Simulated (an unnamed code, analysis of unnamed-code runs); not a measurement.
**A hop of O in NaTaO3 (Cmcm), charge 0**

How high is the barrier when O changes place in NaTaO3 (Cmcm)? The case: V_O hop (3.2 Å), charge 0, in a cell of 40 host atoms with 1 O taken out.

Method: plane-wave PAW DFT, PBEsol; nudged elastic band between two relaxed defect structures, in the unnamed code.

### Step 1. Set-up

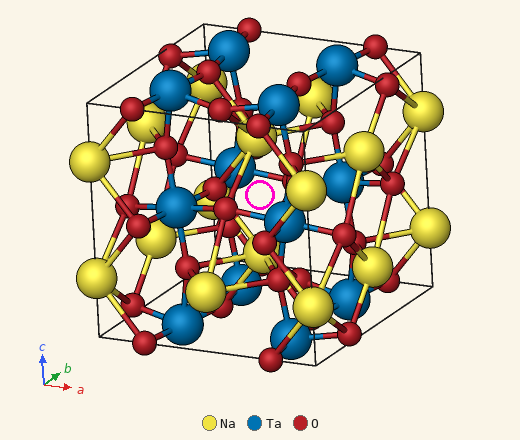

Start, viewed slightly off an axis; sodium yellow, tantalum blue, oxygen red. A ring marks the middle of the ideal hop wherever no atom is near it. Some periodic images of atoms are drawn too.

The cell holds 39 atoms: 8 Na, 8 Ta and 23 O. Cell: a = 7.730 Å, b = 7.813 Å, c = 7.818 Å, α = 90.0°, β = 90.0°, γ = 90.0°. It derives from NaTaO3 (space group Cmcm). Nearest the centre at fractional (0.999, 0.500, 0.500): O34 at 1.60 Å, Na7 at 1.95 Å, Na5 at 1.95 Å, O27 at 2.28 Å, O31 at 2.28 Å, Ta14 at 2.74 Å, Ta10 at 2.74 Å, Ta9 at 2.75 Å.

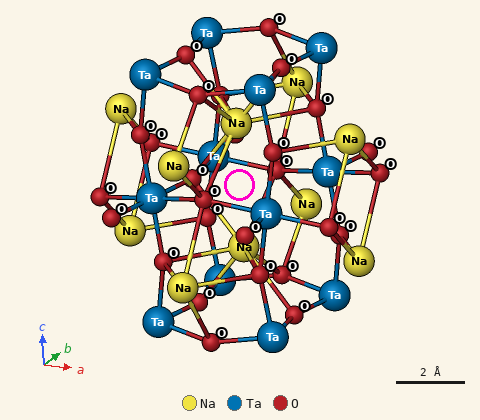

The atoms within 5 Å of the centre. A ring marks the middle of the ideal hop wherever no atom is near it.

The cell's shortest repeat is 7.7 Å.

### Step 2. Relaxation of the start point, charge 0

The ends come first: from an unrelaxed start the top is counted from too high an energy, and the barrier comes out too low. Small random displacements break the symmetry of the ideal sites, so that the defect can distort if it gains by it.

Input file q0.start/input.yaml:

```yaml
crystal:
  lattice:
    - [7.73046221, 0.0, 0.0]
    - [0.0, 7.81271667, 0.0]
    - [0.0, 0.0, 7.81842712]
  atoms:
    - { symbol: Na, position: [0.0, 0.01057051, 0.25] }
    - { symbol: Na, position: [0.5, 0.51057051, 0.25] }
    - { symbol: Na, position: [0.0, 0.98942949, 0.75] }
    - { symbol: Na, position: [0.5, 0.48942949, 0.75] }
    - { symbol: Na, position: [0.0, 0.50321817, 0.25] }
    - { symbol: Na, position: [0.5, 0.00321817, 0.25] }
    - { symbol: Na, position: [0.0, 0.49678183, 0.75] }
    - { symbol: Na, position: [0.5, 0.99678183, 0.75] }
    - { symbol: Ta, position: [0.25, 0.75, 0.5] }
    - { symbol: Ta, position: [0.75, 0.25, 0.5] }
    - { symbol: Ta, position: [0.25, 0.75, 0.0] }
    - { symbol: Ta, position: [0.75, 0.25, 0.0] }
    - { symbol: Ta, position: [0.25, 0.25, 0.5] }
    - { symbol: Ta, position: [0.75, 0.75, 0.5] }
    - { symbol: Ta, position: [0.25, 0.25, 0.0] }
    - { symbol: Ta, position: [0.75, 0.75, 0.0] }
    - { symbol: O, position: [0.21061293, 0.24381147, 0.25] }
    - { symbol: O, position: [0.71061293, 0.74381147, 0.25] }
    - { symbol: O, position: [0.28938707, 0.25618853, 0.75] }
    - { symbol: O, position: [0.78938707, 0.75618853, 0.75] }
    - { symbol: O, position: [0.21061293, 0.75618853, 0.75] }
    - { symbol: O, position: [0.71061293, 0.25618853, 0.75] }
    - { symbol: O, position: [0.28938707, 0.74381147, 0.25] }
    - { symbol: O, position: [0.78938707, 0.24381147, 0.25] }
    - { symbol: O, position: [0.0, 0.78974805, 0.03856948] }
    - { symbol: O, position: [0.5, 0.28974805, 0.03856948] }
    - { symbol: O, position: [0.0, 0.21025195, 0.53856948] }
    - { symbol: O, position: [0.5, 0.71025195, 0.53856948] }
    - { symbol: O, position: [0.0, 0.21025195, 0.96143052] }
    - { symbol: O, position: [0.5, 0.71025195, 0.96143052] }
    - { symbol: O, position: [0.0, 0.78974805, 0.46143052] }
    - { symbol: O, position: [0.5, 0.28974805, 0.46143052] }
    - { symbol: O, position: [0.29140369, 0.0, 0.5] }
    - { symbol: O, position: [0.79140369, 0.5, 0.5] }
    - { symbol: O, position: [0.20859631, 0.5, 0.0] }
    - { symbol: O, position: [0.70859631, 0.0, 0.0] }
    - { symbol: O, position: [0.70859631, 0.0, 0.5] }
    - { symbol: O, position: [0.29140369, 0.0, 0.0] }
    - { symbol: O, position: [0.79140369, 0.5, 0.0] }
basis:
  ecutwfc: 420
  xc_grid: 2
hamiltonian:
  xc: pbesol
kpoints:
  mp_grid: { grid: [1, 1, 1], shift: [0.25, 0.25, 0.25] }
scf:
  occupations: { method: fixed }
  max_iter: 60
output:
  forces: true
relax:
  f_tol: 0.02
  max_steps: 70
  random_displacement: { amplitude: 0.03, seed: 6865 }
```

Launch:

```sh
$ dft run input.yaml --threads 4 --pin off --max-ram 7536MiB --backend cpu --events-out ev --progress --plain --runs-dir out
```

Numbers of over 12 decimals in the logs are rounded to 6 here.

Log:

```text
[... repeated set-up lines and file paths are left out, and long positions are rounded to six places ...]
The last accepted step is kept in <dir> (removed where the run ends without a failure and the disk answers)
Engine: dft, aarch64-unknown-linux-gnu
Pseudopotentials: kind: paw
Pseudopotential: Na, paw, valence charge 9, recommended cutoff 420 eV (normal), Na.paw
Pseudopotential: Ta, paw, valence charge 13, recommended cutoff 420 eV (normal), Ta.paw
Pseudopotential: O, paw, valence charge 6, recommended cutoff 420 eV (normal), O.paw
Functional definition: PBEsol
  exchange = pbesol_x
  correlation = pbesol_c
Crystal: 39 atoms, lattice volume = 472.201 Å³
Basis set: ecut = 420 eV, 9201 PW (Γ), exchange–correlation on 108×108×108 points (8 copies of the dense FFT grid, shifted against one another)
Bands: 196, of which v1, the nominal top of the filled ones, is band 157 counted from 1 (156 counted from 0)
Symmetry: 1 space group operations
k-points: 1
Non-local potential: Na, projectors of the file, l = 0: 3, l = 1: 2, l = 2: 1
Non-local potential: Ta, projectors of the file, l = 0: 3, l = 1: 2, l = 2: 2, l = 3: 1
Non-local potential: O, projectors of the file, l = 0: 2, l = 1: 2, l = 2: 1
PAW form: soft (Blöchl's): semilocal exchange-correlation on the pseudo side does not see the compensation charge
PAW frozen core: Na, regenerated for the run's functional, and the local potential with it (the file was generated under x = pbe(κ = 0.804, μ = 0.219515), c = pbe(β = 0.066725))
PAW frozen core: Ta, regenerated for the run's functional, and the local potential with it (the file was generated under x = pbe(κ = 0.804, μ = 0.219515), c = pbe(β = 0.066725))
PAW frozen core: O, regenerated for the run's functional, and the local potential with it (the file was generated under x = pbe(κ = 0.804, μ = 0.219515), c = pbe(β = 0.066725))
PAW one-centre angular grid: Na, 110 points (default); XC on 64 Gauss nodes
PAW one-centre angular grid: Ta, 590 points (default); XC on 64 Gauss nodes
PAW one-centre angular grid: O, 110 points (default); XC on 64 Gauss nodes
Initial density: superposition of atomic densities (neutral atoms: chi_scale 0, normalization atom), corrected by the library's trained network
Initial wavefunctions: pseudopotential atomic-orbital guess
Functional: x = pbesol(κ = 0.804, μ = 0.123457), c = pbesol(β = 0.046)
SCF iter   1: F=—  HF=-103201.442606 eV  |F-HF|=—  |Δ(HF+E_count)|=         —  Δρ=1.98e-2  dr2=2.48e0  ethr=1.77e-3  ⟨swp⟩=4.0  Hψ=633  notcnv=0  defer=33
preconditioner: auto → Resta (q_TF=auto, 2.549 Å⁻¹)  ε∞=4.0  [insulator: Δε(μ)=0.859 eV  Ē_g=14.998 eV  n_scr=138 (ndim 8)  ℏωp=26.1 eV  f_vac=0.019  ε∞_Penn≈4.0]
SCF iter   2: F=—  HF=-103200.914863 eV  |F-HF|=—  |Δ(HF+E_count)|=   5.28e-1  Δρ=7.05e-3  dr2=2.87e-1  ethr=7.90e-4  ⟨swp⟩=2.0  Hψ=283  notcnv=0  defer=36
SCF iter   3: F=—  HF=-103200.854301 eV  |F-HF|=—  |Δ(HF+E_count)|=   6.06e-2  Δρ=2.65e-3  dr2=7.18e-2  ethr=9.15e-5  ⟨swp⟩=2.0  Hψ=284  notcnv=0  defer=37
SCF iter   4: F=—  HF=-103200.835803 eV  |F-HF|=—  |Δ(HF+E_count)|=   1.85e-2  Δρ=1.14e-3  dr2=1.22e-2  ethr=2.29e-5  ⟨swp⟩=3.0  Hψ=286  notcnv=0  defer=37
SCF iter   5: F=—  HF=-103200.833204 eV  |F-HF|=—  |Δ(HF+E_count)|=   2.60e-3  Δρ=5.87e-4  dr2=1.57e-3  ethr=3.88e-6  ⟨swp⟩=2.0  Hψ=235  notcnv=0  defer=37
SCF iter   6: F=—  HF=-103200.833717 eV  |F-HF|=—  |Δ(HF+E_count)|=   5.13e-4  Δρ=2.11e-4  dr2=2.53e-4  ethr=5.01e-7  ⟨swp⟩=2.0  Hψ=290  notcnv=0  defer=37
SCF iter   7: F=—  HF=-103200.833693 eV  |F-HF|=—  |Δ(HF+E_count)|=   2.49e-5  Δρ=6.43e-5  dr2=3.63e-5  ethr=8.06e-8  ⟨swp⟩=2.0  Hψ=242  notcnv=0  defer=37
SCF iter   8: F=—  HF=-103200.833693 eV  |F-HF|=—  |Δ(HF+E_count)|=   1.61e-7  Δρ=4.29e-5  dr2=1.17e-5  ethr=3.18e-9  ⟨swp⟩=4.0  Hψ=582  notcnv=0
SCF iter   9: F=-103200.833690 eV  HF=-103200.833692 eV  |F-HF|=1.32e-6  |Δ(HF+E_count)|=   9.85e-7  Δρ=1.59e-5  dr2=2.01e-6  ethr=3.18e-9  ⟨swp⟩=4.0  Hψ=550  notcnv=0
SCF 1 converged in 9 iterations: F = -103200.833690 eV  dr2 = 2.01e-6
  greatest PAW one-centre occupation: 1.000 electrons in one spin orbital (limit 2), on the Ta atom at site 11 (counted from 0), in its partial waves of l = 0
relax step   1: F+E_penalty+E_count = -103200.83369036 eV  Δ(F+E_penalty+E_count) = +0.000e0 eV  max|allowed force component| = 1.198e0 eV/Å  Δτ_max = 0.0000 Å  (9 SCF iters, dr2 threshold 1.00e-5 eV, accepted)
[... the SCF cycles and remarks between the steps are left out from here to the last step ...]
relax step   2: F+E_penalty+E_count = -103201.15980993 eV  Δ(F+E_penalty+E_count) = -3.261e-1 eV  max|allowed force component| = 5.218e-1 eV/Å  Δτ_max = 0.0742 Å  (6 SCF iters, dr2 threshold 8.97e-5 eV, accepted)
relax step   3: F+E_penalty+E_count = -103201.23344673 eV  Δ(F+E_penalty+E_count) = -7.364e-2 eV  max|allowed force component| = 4.254e-1 eV/Å  Δτ_max = 0.1025 Å  (7 SCF iters, dr2 threshold 1.70e-5 eV, accepted)
relax step   4: F+E_penalty+E_count = -103201.26915935 eV  Δ(F+E_penalty+E_count) = -3.571e-2 eV  max|allowed force component| = 2.423e-1 eV/Å  Δτ_max = 0.0341 Å  (5 SCF iters, dr2 threshold 3.43e-5 eV, accepted)
relax step   5: F+E_penalty+E_count = -103201.23847202 eV  Δ(F+E_penalty+E_count) = +3.069e-2 eV  max|allowed force component| = 7.693e-1 eV/Å  Δτ_max = 0.1240 Å  (7 SCF iters, dr2 threshold 1.91e-5 eV, rejected (line search))
relax step   6: F+E_penalty+E_count = -103201.31256578 eV  Δ(F+E_penalty+E_count) = -4.341e-2 eV  max|allowed force component| = 1.243e-1 eV/Å  Δτ_max = 0.0605 Å  (9 SCF iters, accepted)
relax step   7: F+E_penalty+E_count = -103201.30448153 eV  Δ(F+E_penalty+E_count) = +8.084e-3 eV  max|allowed force component| = 5.850e-1 eV/Å  Δτ_max = 0.1000 Å  (7 SCF iters, dr2 threshold 4.07e-6 eV, rejected (line search))
relax step   8: F+E_penalty+E_count = -103201.33062245 eV  Δ(F+E_penalty+E_count) = -1.806e-2 eV  max|allowed force component| = 7.311e-2 eV/Å  Δτ_max = 0.0500 Å  (9 SCF iters, accepted)
relax step   9: F+E_penalty+E_count = -103201.34370127 eV  Δ(F+E_penalty+E_count) = -1.308e-2 eV  max|allowed force component| = 1.713e-1 eV/Å  Δτ_max = 0.0487 Å  (7 SCF iters, dr2 threshold 1.41e-6 eV, accepted)
relax step  10: F+E_penalty+E_count = -103201.34250091 eV  Δ(F+E_penalty+E_count) = +1.200e-3 eV  max|allowed force component| = 4.712e-1 eV/Å  Δτ_max = 0.0729 Å  (6 SCF iters, dr2 threshold 1.01e-5 eV, rejected (line search))
relax step  11: F+E_penalty+E_count = -103201.35384816 eV  Δ(F+E_penalty+E_count) = -1.015e-2 eV  max|allowed force component| = 8.924e-2 eV/Å  Δτ_max = 0.0356 Å  (8 SCF iters, accepted)
relax step  12: F+E_penalty+E_count = -103201.35915361 eV  Δ(F+E_penalty+E_count) = -5.305e-3 eV  max|allowed force component| = 1.066e-1 eV/Å  Δτ_max = 0.0362 Å  (6 SCF iters, dr2 threshold 2.16e-6 eV, accepted)
relax step  13: F+E_penalty+E_count = -103201.35736373 eV  Δ(F+E_penalty+E_count) = +1.790e-3 eV  max|allowed force component| = 6.929e-2 eV/Å  Δτ_max = 0.0563 Å  (7 SCF iters, dr2 threshold 3.09e-6 eV, rejected (line search))
relax step  14: F+E_penalty+E_count = -103201.36124490 eV  Δ(F+E_penalty+E_count) = -2.091e-3 eV  max|allowed force component| = 3.749e-2 eV/Å  Δτ_max = 0.0274 Å  (8 SCF iters, accepted)
SCF iter   1: F=—  HF=-103201.361052 eV  |F-HF|=—  |Δ(HF+E_count)|=         —  Δρ=1.26e-3  dr2=4.23e-3  ethr=3.16e-5  ⟨swp⟩=3.0  Hψ=306  notcnv=0  defer=37
SCF iter   2: F=—  HF=-103201.360474 eV  |F-HF|=—  |Δ(HF+E_count)|=   5.78e-4  Δρ=6.87e-4  dr2=1.33e-3  ethr=1.35e-6  ⟨swp⟩=2.0  Hψ=211  notcnv=0  defer=37
SCF iter   3: F=—  HF=-103201.360296 eV  |F-HF|=—  |Δ(HF+E_count)|=   1.78e-4  Δρ=3.31e-4  dr2=4.93e-4  ethr=4.23e-7  ⟨swp⟩=2.0  Hψ=277  notcnv=0  defer=36
SCF iter   4: F=—  HF=-103201.360216 eV  |F-HF|=—  |Δ(HF+E_count)|=   8.03e-5  Δρ=6.36e-5  dr2=1.72e-5  ethr=1.57e-7  ⟨swp⟩=2.0  Hψ=246  notcnv=0  defer=33
SCF iter   5: F=—  HF=-103201.361525 eV  |F-HF|=—  |Δ(HF+E_count)|=   1.31e-3  Δρ=2.33e-5  dr2=2.91e-6  ethr=5.49e-9  ⟨swp⟩=2.0  Hψ=304  notcnv=0  defer=33
SCF iter   6: F=—  HF=-103201.361525 eV  |F-HF|=—  |Δ(HF+E_count)|=   5.58e-7  Δρ=1.07e-5  dr2=5.46e-7  ethr=9.28e-10  ⟨swp⟩=2.0  Hψ=246  notcnv=0  defer=33
SCF iter   7: F=—  HF=-103201.361525 eV  |F-HF|=—  |Δ(HF+E_count)|=   7.94e-8  Δρ=5.81e-6  dr2=1.56e-7  ethr=1.74e-10  ⟨swp⟩=2.0  Hψ=256  notcnv=0  defer=33
SCF iter   8: F=-103201.361525 eV  HF=-103201.361525 eV  |F-HF|=5.22e-9  |Δ(HF+E_count)|=   4.47e-9  Δρ=1.25e-6  dr2=8.57e-9  ethr=3.18e-11  ⟨swp⟩=4.0  Hψ=554  notcnv=0
SCF 15 converged in 8 iterations: F = -103201.361525 eV  dr2 = 8.57e-9
relax step  15: F+E_penalty+E_count = -103201.36152524 eV  Δ(F+E_penalty+E_count) = -2.803e-4 eV  max|allowed force component| = 1.850e-2 eV/Å  Δτ_max = 0.0281 Å  (8 SCF iters, accepted)
SCF converged after 8 iterations
Free energy (F): -103201.361525 eV
Harris-Foulkes:  -103201.361525 eV  (|F-HF|=5.22e-9)
Internal energy: -103201.361525 eV  (E = F + TS)
E sigma→0 (E₀):  -103201.361525 eV
Fermi energy:    10.257009 eV
--- Per-component energies (eV) ---
  E_band       = -3191.430741
  E_kinetic    = 7900.763181
  E_local      = -23237.932540  (includes V_loc(G=0)·N_el)
  E_nonlocal   = 2173.288874
  E_hartree    = 8100.902603
  E_xc         = -3715.336534
  E_vxc        = -4173.236237  (∫ρ·V_xc dr)
  E_paw        = -71714.182845  (= ΣΔE_a)
  E_vpaw       = -2056.176163  (= ΣTr[D̂ρ^β])
  E_aug_tail   = 0.056129  (compensation charges beyond the density's cutoff)
  E_ewald      = -22711.878737
  E_core_change = 2.958344  (= ΣΔE_core)
  E_smearing   = -0.000000  (= −TS)
  E_closure    = -0.000000  (closes the sum)
  Σ components = -103201.361525   (vs F -103201.361525, Δ=0.00e0)
--- Forces (eV/Å), atoms counted from 1 ---
  atom   1  Na    -0.00482392     0.00621875     0.00521371
  atom   2  Na     0.00305720     0.00048202    -0.00552943
  atom   3  Na    -0.00204340    -0.00198354    -0.00084178
  atom   4  Na     0.00416974     0.00376601     0.00186958
  atom   5  Na    -0.00479728    -0.00308176     0.00150039
  atom   6  Na    -0.00008346    -0.00087448     0.00128722
  atom   7  Na     0.00351854    -0.00064831     0.00254217
  atom   8  Na    -0.00091937     0.00283399     0.00013079
  atom   9  Ta    -0.01518504     0.01009233     0.01087791
  atom  10  Ta     0.01377721     0.00340299     0.00724243
  atom  11  Ta     0.00283789    -0.00742724     0.00257017
  atom  12  Ta     0.00020914     0.00996374     0.00630710
  atom  13  Ta     0.00186312    -0.01267612     0.00829429
  atom  14  Ta     0.01226376     0.00852919    -0.00609137
  atom  15  Ta     0.00877344     0.01045119    -0.01081240
  atom  16  Ta    -0.00285603    -0.00622916     0.00663953
  atom  17  O      0.00642884    -0.01209871     0.00390449
  atom  18  O     -0.00701125     0.00508017     0.00483977
  atom  19  O      0.00347150     0.00439095     0.00816449
  atom  20  O     -0.00155127    -0.00436793    -0.00282081
  atom  21  O      0.00086062    -0.01008395    -0.01849929
  atom  22  O      0.00010627     0.00578282    -0.00308400
  atom  23  O      0.00794311    -0.00085030    -0.00589624
  atom  24  O      0.00016188    -0.00459808    -0.00263401
  atom  25  O      0.00135728    -0.00279877    -0.00096680
  atom  26  O      0.00127827    -0.00207268     0.00181644
  atom  27  O      0.00861757     0.00686766    -0.00415315
  atom  28  O     -0.00842590    -0.00536821    -0.00459916
  atom  29  O     -0.00060700    -0.00278683    -0.00283613
  atom  30  O      0.00090368     0.00117372     0.00012766
  atom  31  O     -0.00929024     0.00019363     0.00105994
  atom  32  O     -0.01454781     0.01140656    -0.00006385
  atom  33  O     -0.00836982     0.00226469    -0.00700574
  atom  34  O      0.00294477    -0.00060829    -0.00294204
  atom  35  O     -0.00188339     0.00093133     0.00191674
  atom  36  O     -0.00513844    -0.00316571    -0.00094959
  atom  37  O     -0.00574080    -0.01217662     0.00210905
  atom  38  O      0.00260785     0.00022943    -0.00011753
  atom  39  O      0.00614809    -0.00017171     0.00143076
  max |Σ_I F_I| component: 2.54e-5 eV/Å
--- Relaxed structure (15 steps of the walk, 11 accepted, 0 SCFs on fresh bases) ---
  F+E_penalty+E_count = -103201.36152524 eV   max|allowed force component| = 1.850e-2 eV/Å
  atoms:
    - { symbol: Na, position: [0.004440, 0.004778, 0.248759] }
    - { symbol: Na, position: [0.507186, 0.508047, 0.255237] }
    - { symbol: Na, position: [-0.015598, 0.990322, 0.755171] }
    - { symbol: Na, position: [0.489895, 0.488972, 0.753987] }
    - { symbol: Na, position: [0.005759, 0.514610, 0.249779] }
    - { symbol: Na, position: [0.509525, 0.009206, 0.245880] }
    - { symbol: Na, position: [-0.009196, 0.489661, 0.753846] }
    - { symbol: Na, position: [0.495753, 0.995787, 0.754018] }
    - { symbol: Ta, position: [0.258812, 0.754789, 0.511601] }
    - { symbol: Ta, position: [0.739797, 0.249780, 0.501213] }
    - { symbol: Ta, position: [0.251714, 0.749650, 0.011811] }
    - { symbol: Ta, position: [0.748807, 0.250274, 0.003154] }
    - { symbol: Ta, position: [0.240137, 0.245334, 0.492005] }
    - { symbol: Ta, position: [0.755899, 0.746973, 0.500952] }
    - { symbol: Ta, position: [0.248285, 0.252034, -0.006271] }
    - { symbol: Ta, position: [0.749515, 0.749800, 0.000970] }
    - { symbol: O, position: [0.204351, 0.272439, 0.250670] }
    - { symbol: O, position: [0.711281, 0.770435, 0.251774] }
    - { symbol: O, position: [0.286237, 0.241989, 0.746936] }
    - { symbol: O, position: [0.791568, 0.728726, 0.751965] }
    - { symbol: O, position: [0.218058, 0.772603, 0.749477] }
    - { symbol: O, position: [0.716850, 0.280484, 0.751376] }
    - { symbol: O, position: [0.284335, 0.722560, 0.252930] }
    - { symbol: O, position: [0.779820, 0.216021, 0.251234] }
    - { symbol: O, position: [-0.000202, 0.784015, 0.038193] }
    - { symbol: O, position: [0.498004, 0.282668, 0.038103] }
    - { symbol: O, position: [0.001561, 0.220346, 0.539329] }
    - { symbol: O, position: [0.501671, 0.707587, 0.540661] }
    - { symbol: O, position: [-0.001670, 0.215183, 0.963784] }
    - { symbol: O, position: [0.500095, 0.715411, 0.964561] }
    - { symbol: O, position: [0.004865, 0.775699, 0.467058] }
    - { symbol: O, position: [0.498033, 0.282683, 0.462889] }
    - { symbol: O, position: [0.296633, -0.000493, 0.469935] }
    - { symbol: O, position: [0.785107, 0.498662, 0.472900] }
    - { symbol: O, position: [0.213443, 0.500731, -0.021502] }
    - { symbol: O, position: [0.715189, -0.000590, -0.025938] }
    - { symbol: O, position: [0.719082, -0.000615, 0.528537] }
    - { symbol: O, position: [0.283341, -0.000102, 0.020670] }
    - { symbol: O, position: [0.783171, 0.499149, 0.028695] }
```

Wall time 46 s (4 threads of Arm Neoverse V2, shared host); peak memory 0.78 GiB.

(Continued in part 2 of 4.)

[Logs are printed without paths, hosts, clocks, repeated set-up lines and the standing remarks that a program may print on its own settings, such as how far it seeks lower states.]

[Hosts, paths, dates, database ids (printed as entryN), source tags and the programs' standing remarks are cut or masked in the printed files.]
